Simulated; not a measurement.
**Run report: Si, geometry relaxation (part 1 of 3)**

The run: geometry relaxation of Si (slab, 5 atoms in the cell). Method and program: DFT PBE, scalar-relativistic, plane waves, PAW, PAW set soft_1, spin-polarised.

The structure derives from an entry of the Crystallography Open Database. The input holds or restrains some coordinates. Forces given for the steps count only the free coordinates. Figures and captions count atoms from 1; the log counts them from 0 in places.

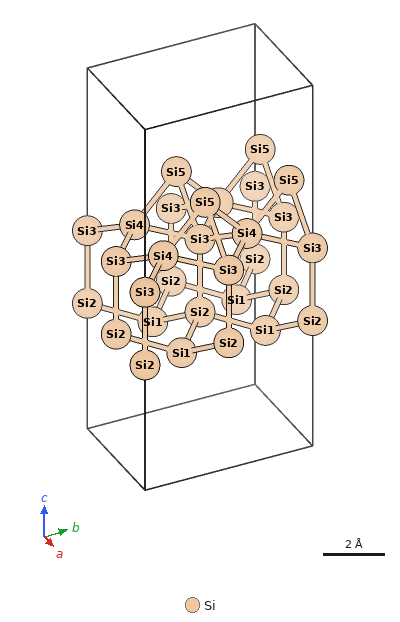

**Figure 1.** The starting structure (ball-and-stick view of the 2 × 2 repeat of the cell, with the vacuum cut short, seen slightly off an axis; atoms are numbered from 1 in the order of the input). An atom can appear more than once, as a periodic image. Near neighbours in the periodic cell (some may lie outside the picture): Si has 3 Si at 2.37 to 2.42 Å; Si has 4 Si at 2.37 to 2.50 Å; Si has 5 Si at 2.33 to 2.50 Å.

Summary

```tsv
quantity	value
outcome	converged under the restraints of the input
electrons treated	20
free energy	−3175.5999 eV
work function, top face	4.67 eV
work function, bottom face	4.96 eV
Fermi energy	−0.382 eV
gap on the k-point mesh	none (metallic)
net moment of the cell	−0.18 μB
integrated absolute moment	0.44 μB
final volume	251.79 Å³
work function (upper face)	4.67 eV
largest force (length of the vector) at the end, held atoms and coordinates included	1.217 eV/Å
hardware	1 thread of AMD EPYC (Zen 3), 64 GiB of memory available, shared host
wall time	3.7 min
peak memory	0.54 GiB
```

Input file
```yaml
crystal:
  lattice:
    - [3.8675355712, 0.0, 0.0]
    - [-1.9337677856, 3.3493840547, 0.0]
    - [0.0, 0.0, 19.4372968022]
  atoms:
    - { symbol: Si, position: [0.3333333333, 0.6666666667, 0.2057899327] }
    - { symbol: Si, position: [0.0, 0.0, 0.2464055286] }
    - { symbol: Si, position: [0.0, 0.0, 0.3748662336] }
    - { symbol: Si, position: [0.6666666667, 0.3333333333, 0.4083539436] }
    - { symbol: Si, position: [0.6666666667, 0.8333333333, 0.482938057], spin: 2.0 }
basis:
  ecutwfc: 420
kpoints:
  mp_grid: { grid: [9, 9, 1] }
hamiltonian:
  xc: pbe
  pseudopotentials: { kind: paw, paw: { folder: soft_1 } }
scf:
  occupations: { method: gaussian, width: 0.05 }
output:
  forces: true
  eigenvalues: true
  populations: true
magnetization:
  spin_polarized: true
relax:
  adjacent_minimum: "off"
  f_tol: 0.025
  max_steps: 16
  constraints: [{ sites: [0, 1, 2, 3] }, { sites: [4], fix: xy }]
efield:
  axis: 3
  dipole_correction: true
  ramp_width: 0.04
```

Launch command:
```bash
dft run input.yaml --threads 1 --pin off --max-ram 3072MiB --backend cpu --events-out ev --progress --plain --runs-dir out
```

The program's output
```
Engine: dft, x86_64-unknown-linux-gnu
Pseudopotentials: kind: paw
Pseudopotential: Si, paw, valence charge 4, recommended cutoff 420 eV (normal), [file]
Functional definition: PBE
  parameter kappa = 0.804
  parameter beta = 0.06672455060314922
  exchange = pbe_x(kappa = kappa, mu = beta*pi^2/3)
  correlation = pbe_c(beta = beta)
Crystal: 5 atoms, lattice volume = 251.788 Å³
Basis set: ecut = 420 eV, 4949 PW (Γ), exchange–correlation on 54×54×270 points (8 copies of the dense FFT grid, shifted against one another)
Bands: 16, of which v1, the nominal top of the filled ones, is band 10 counted from 1 (9 counted from 0)
Symmetry: 2 space group operations
k-points: 25 of 81 (time reversal used)
Non-local potential: Si, projectors of the file, l = 0: 2, l = 1: 2, l = 2: 1
PAW form: soft (Blöchl's): semilocal exchange-correlation on the pseudo side does not see the compensation charge
PAW one-centre angular grid: Si, 110 points (default); XC on 64 Gauss nodes
Initial density: superposition of atomic densities (neutral atoms: chi_scale 0, normalization atom)
Starting moments: Σ|m| = 2 μB on 1 of 5 sites
Initial wavefunctions: pseudopotential atomic-orbital guess
Functional: x = pbe(κ = 0.804, μ = 0.2195149727645171), c = pbe(β = 0.06672455060314922)
SCF iter   1: F=—  HF=-3175.591776 eV  |F-HF|=—  |Δ(HF+E_count)|=         —  Δρ=1.49e-2 (↑1.49e-2 ↓1.43e-2)  dr2=2.96e0  dr2_m=1.64e-1  M=0.890 μB ∫|m|=0.911 μB  β_m=0.30  ethr=3.10e-3  p=-0.000 e·Å  D=-8.80e-9 V/Å  ΔV_dip=0.00 eV  dr2_dipole=4.11e-2  V_vac-E_F(+/−)=6.28/6.28 eV  ⟨swp⟩=11.5  Hψ=7662  notcnv=0
efield: sawtooth ramp at fractional position 0.8244 (placed from the atoms, in the widest stretch of the axis that holds none; the zero of the levels goes with the place), width 0.0400; the density the first Hamiltonian is built on has a dipole p = -0.000 e·Å; the dipole correction subtracts the counter field D = -8.80e-9 V/Å, which shifts the + side's vacuum level by +0.00 eV against the − side's; the planar-averaged density in the ramp window peaks in size at 1.4e-7 e/Å³
preconditioner: auto → LDOS  [metal: Δε(μ)=0.008 eV  Ē_g=7.697 eV  σ=0.050 eV  W_gap=0.09  n_scr=10 (ndim 8)  ℏωp=10.5 eV  f_vac=0.490  D(μ)=7.06/eV (n_scr^D=54)]
spin=Collinear: LDOS preconditioning applied to the charge; magnetization (m = ρ↑ − ρ↓) channel mixes plain (no charge-response kernel on spin).
SCF iter   2: F=—  HF=-3175.428528 eV  |F-HF|=—  |Δ(HF+E_count)|=   1.63e-1  Δρ=1.10e-2 (↑1.10e-2 ↓1.04e-2)  dr2=1.68e0  dr2_m=1.04e-1  M=0.706 μB ∫|m|=0.791 μB  β_m=0.30  ethr=3.10e-3  p=0.014 e·Å  D=1.00e-2 V/Å  ΔV_dip=-0.19 eV  dr2_dipole=2.72e-3  V_vac-E_F(+/−)=5.91/6.10 eV  ⟨swp⟩=1.8  Hψ=1278  notcnv=0  defer=15  κ⁻¹=1.0e0(r=1)
SCF iter   3: F=—  HF=-3175.279117 eV  |F-HF|=—  |Δ(HF+E_count)|=   1.49e-1  Δρ=6.63e-3 (↑6.63e-3 ↓5.54e-3)  dr2=4.79e-1  dr2_m=6.38e-2  M=0.614 μB ∫|m|=0.733 μB  β_m=0.30  ethr=3.10e-3  p=0.038 e·Å  D=2.70e-2 V/Å  ΔV_dip=-0.53 eV  dr2_dipole=2.11e-2  V_vac-E_F(+/−)=5.14/5.67 eV  ⟨swp⟩=3.4  Hψ=1536  notcnv=0  defer=15  κ⁻¹=7.7e-3(r=2)
SCF iter   4: F=—  HF=-3175.309438 eV  |F-HF|=—  |Δ(HF+E_count)|=   3.03e-2  Δρ=5.04e-3 (↑5.04e-3 ↓4.24e-3)  dr2=1.41e-1  dr2_m=4.24e-2  M=0.468 μB ∫|m|=0.639 μB  β_m=0.30  ethr=2.40e-3  p=0.033 e·Å  D=2.34e-2 V/Å  ΔV_dip=-0.45 eV  dr2_dipole=3.48e-3  V_vac-E_F(+/−)=4.87/5.33 eV  ⟨swp⟩=2.6  Hψ=1419  notcnv=0  defer=67  κ⁻¹=3.2e-3(r=3)
SCF iter   5: F=—  HF=-3175.340362 eV  |F-HF|=—  |Δ(HF+E_count)|=   3.09e-2  Δρ=4.21e-3 (↑4.21e-3 ↓3.67e-3)  dr2=6.03e-2  dr2_m=2.88e-2  M=0.357 μB ∫|m|=0.553 μB  β_m=0.30  ethr=7.07e-4  p=0.033 e·Å  D=2.40e-2 V/Å  ΔV_dip=-0.47 eV  dr2_dipole=7.25e-3  V_vac-E_F(+/−)=4.71/5.17 eV  ⟨swp⟩=1.5  Hψ=836  notcnv=0  defer=69  κ⁻¹=3.1e-3(r=4)
SCF iter   6: F=—  HF=-3175.367611 eV  |F-HF|=—  |Δ(HF+E_count)|=   2.72e-2  Δρ=3.20e-3 (↑3.20e-3 ↓2.94e-3)  dr2=9.82e-3  dr2_m=2.05e-2  M=0.244 μB ∫|m|=0.479 μB  β_m=0.30  ethr=3.01e-4  p=0.024 e·Å  D=1.72e-2 V/Å  ΔV_dip=-0.34 eV  dr2_dipole=1.08e-5  V_vac-E_F(+/−)=4.74/5.08 eV  ⟨swp⟩=2.7  Hψ=1178  notcnv=0  defer=70  κ⁻¹=6.7e-4(r=5)
SCF iter   7: F=—  HF=-3175.387800 eV  |F-HF|=—  |Δ(HF+E_count)|=   2.02e-2  Δρ=2.63e-3 (↑2.63e-3 ↓2.42e-3)  dr2=2.15e-3  dr2_m=1.46e-2  M=0.147 μB ∫|m|=0.435 μB  β_m=0.30  ethr=4.91e-5  p=0.023 e·Å  D=1.66e-2 V/Å  ΔV_dip=-0.32 eV  dr2_dipole=1.48e-4  V_vac-E_F(+/−)=4.72/5.04 eV  ⟨swp⟩=2.4  Hψ=1306  notcnv=0  defer=70  κ⁻¹=1.7e-4(r=6)
SCF iter   8: F=—  HF=-3175.403231 eV  |F-HF|=—  |Δ(HF+E_count)|=   1.54e-2  Δρ=2.11e-3 (↑2.11e-3 ↓2.00e-3)  dr2=5.07e-4  dr2_m=9.68e-3  M=0.084 μB ∫|m|=0.416 μB  β_m=0.30  ethr=1.08e-5  p=0.018 e·Å  D=1.31e-2 V/Å  ΔV_dip=-0.25 eV  dr2_dipole=6.59e-5  V_vac-E_F(+/−)=4.78/5.03 eV  ⟨swp⟩=2.3  Hψ=1234  notcnv=0  defer=70  κ⁻¹=4.1e-5(r=7)
SCF iter   9: F=—  HF=-3175.413868 eV  |F-HF|=—  |Δ(HF+E_count)|=   1.06e-2  Δρ=1.71e-3 (↑1.71e-3 ↓1.66e-3)  dr2=4.03e-4  dr2_m=6.51e-3  M=0.032 μB ∫|m|=0.404 μB  β_m=0.33  ethr=2.53e-6  p=0.016 e·Å  D=1.18e-2 V/Å  ΔV_dip=-0.23 eV  dr2_dipole=6.19e-5  V_vac-E_F(+/−)=4.78/5.01 eV  ⟨swp⟩=2.0  Hψ=1237  notcnv=0  defer=70
Mixer restart at iter 9: flushing history
spin-set hold released at iteration 9 (site moments contracting): the magnetisation degrees of freedom join the quasi-Newton model from the next iteration; the mixer history was flushed
SCF iter  10: F=—  HF=-3175.421916 eV  |F-HF|=—  |Δ(HF+E_count)|=   8.05e-3  Δρ=1.37e-3 (↑1.37e-3 ↓1.33e-3)  dr2=5.35e-4  dr2_m=4.20e-3  M=-0.014 μB ∫|m|=0.397 μB  β_m=0.57  ethr=2.02e-6  p=0.016 e·Å  D=1.16e-2 V/Å  ΔV_dip=-0.23 eV  dr2_dipole=1.49e-4  V_vac-E_F(+/−)=4.79/5.01 eV  ⟨swp⟩=2.0  Hψ=1272  notcnv=0  defer=69
density mixer auto → msr1: a metal under ldos (density of states about μ 1.04 of a free-electron gas's, 10 screened modes)
SCF iter  11: F=—  HF=-3175.436577 eV  |F-HF|=—  |Δ(HF+E_count)|=   1.47e-2  Δρ=2.85e-4 (↑2.85e-4 ↓2.71e-4)  dr2=1.24e-4  dr2_m=1.72e-4  M=-0.151 μB ∫|m|=0.386 μB  β_m=0.80  ethr=2.02e-6  p=0.016 e·Å  D=1.16e-2 V/Å  ΔV_dip=-0.22 eV  dr2_dipole=1.45e-5  V_vac-E_F(+/−)=4.80/5.02 eV  ⟨swp⟩=3.3  Hψ=2051  notcnv=0  defer=69
SCF iter  12: F=—  HF=-3175.437319 eV  |F-HF|=—  |Δ(HF+E_count)|=   7.42e-4  Δρ=1.24e-4 (↑1.22e-4 ↓1.24e-4)  dr2=6.07e-5  dr2_m=3.25e-5  M=-0.179 μB ∫|m|=0.394 μB  β_m=0.90  ethr=6.21e-7  p=0.016 e·Å  D=1.16e-2 V/Å  ΔV_dip=-0.23 eV  dr2_dipole=2.86e-5  V_vac-E_F(+/−)=4.79/5.02 eV  ⟨swp⟩=3.6  Hψ=1893  notcnv=0  defer=64
SCF iter  13: F=—  HF=-3175.437480 eV  |F-HF|=—  |Δ(HF+E_count)|=   1.61e-4  Δρ=7.43e-5 (↑7.43e-5 ↓7.07e-5)  dr2=3.88e-5  dr2_m=9.61e-6  M=-0.186 μB ∫|m|=0.403 μB  β_m=0.87  ethr=3.04e-7  p=0.016 e·Å  D=1.13e-2 V/Å  ΔV_dip=-0.22 eV  dr2_dipole=4.30e-7  V_vac-E_F(+/−)=4.79/5.01 eV  ⟨swp⟩=2.1  Hψ=1304  notcnv=0  defer=64
SCF iter  14: F=—  HF=-3175.437531 eV  |F-HF|=—  |Δ(HF+E_count)|=   5.05e-5  Δρ=3.68e-5 (↑3.68e-5 ↓3.44e-5)  dr2=1.21e-6  dr2_m=2.84e-6  M=-0.191 μB ∫|m|=0.410 μB  β_m=0.93  ethr=7.81e-8  p=0.016 e·Å  D=1.13e-2 V/Å  ΔV_dip=-0.22 eV  dr2_dipole=3.58e-7  V_vac-E_F(+/−)=4.79/5.01 eV  ⟨swp⟩=14.6  Hψ=5884  notcnv=0
SCF iter  15: F=—  HF=-3175.437551 eV  |F-HF|=—  |Δ(HF+E_count)|=   2.07e-5  Δρ=1.94e-5 (↑1.94e-5 ↓1.61e-5)  dr2=5.67e-7  dr2_m=7.05e-7  M=-0.194 μB ∫|m|=0.418 μB  β_m=0.97  ethr=6.05e-9  p=0.016 e·Å  D=1.13e-2 V/Å  ΔV_dip=-0.22 eV  dr2_dipole=1.63e-7  V_vac-E_F(+/−)=4.79/5.01 eV  ⟨swp⟩=8.0  Hψ=4258  notcnv=0
SCF iter  16: F=—  HF=-3175.437557 eV  |F-HF|=—  |Δ(HF+E_count)|=   5.81e-6  Δρ=9.99e-6 (↑9.99e-6 ↓8.72e-6)  dr2=6.96e-7  dr2_m=1.84e-7  M=-0.195 μB ∫|m|=0.423 μB  β_m=0.98  ethr=2.84e-9  p=0.016 e·Å  D=1.12e-2 V/Å  ΔV_dip=-0.22 eV  dr2_dipole=2.70e-7  V_vac-E_F(+/−)=4.79/5.01 eV  ⟨swp⟩=7.2  Hψ=3845  notcnv=0
SCF iter  17: F=—  HF=-3175.437558 eV  |F-HF|=—  |Δ(HF+E_count)|=   1.19e-6  Δρ=4.57e-6 (↑4.57e-6 ↓3.77e-6)  dr2=1.02e-7  dr2_m=3.31e-8  M=-0.194 μB ∫|m|=0.425 μB  β_m=0.99  ethr=2.84e-9  p=0.016 e·Å  D=1.12e-2 V/Å  ΔV_dip=-0.22 eV  dr2_dipole=1.00e-8  V_vac-E_F(+/−)=4.79/5.01 eV  ⟨swp⟩=6.0  Hψ=3431  notcnv=0
SCF iter  18: F=-3175.437558 eV  HF=-3175.437558 eV  |F-HF|=8.78e-9  |Δ(HF+E_count)|=   1.66e-7  Δρ=1.80e-6 (↑1.61e-6 ↓1.80e-6)  dr2=2.61e-8  dr2_m=5.01e-9  M=-0.193 μB ∫|m|=0.426 μB  ethr=5.11e-10  p=0.016 e·Å  D=1.12e-2 V/Å  ΔV_dip=-0.22 eV  dr2_dipole=3.35e-9  V_vac-E_F(+/−)=4.79/5.01 eV  ⟨swp⟩=3.3  Hψ=2163  notcnv=0
SCF 1 converged in 18 iterations: F = -3175.437558 eV  dr2 = 2.61e-8
  greatest PAW one-centre occupation: 0.717 electrons in one spin orbital (limit 2), on the Si atom at site 4 (counted from 0), in its partial waves of l = 0
relax step   1: F+E_penalty+E_count = -3175.43755839 eV  Δ(F+E_penalty+E_count) = +0.000e0 eV  max|allowed force component| = 1.317e0 eV/Å  Δτ_max = 0.0000 Å  (18 SCF iters, dr2 threshold 1.56e-5 eV, accepted)
Initial density: handed on by an earlier stage of this run
Starting moments: Σ|m| = 2 μB on 1 of 5 sites; this step starts from the density that it was given
Initial wavefunctions: those handed on with the density
iter 1 solved again at ethr=3.67e-4 eV; its pass at ethr=3.10e-3 eV (dr2=7.34e-2 eV) is discarded
```
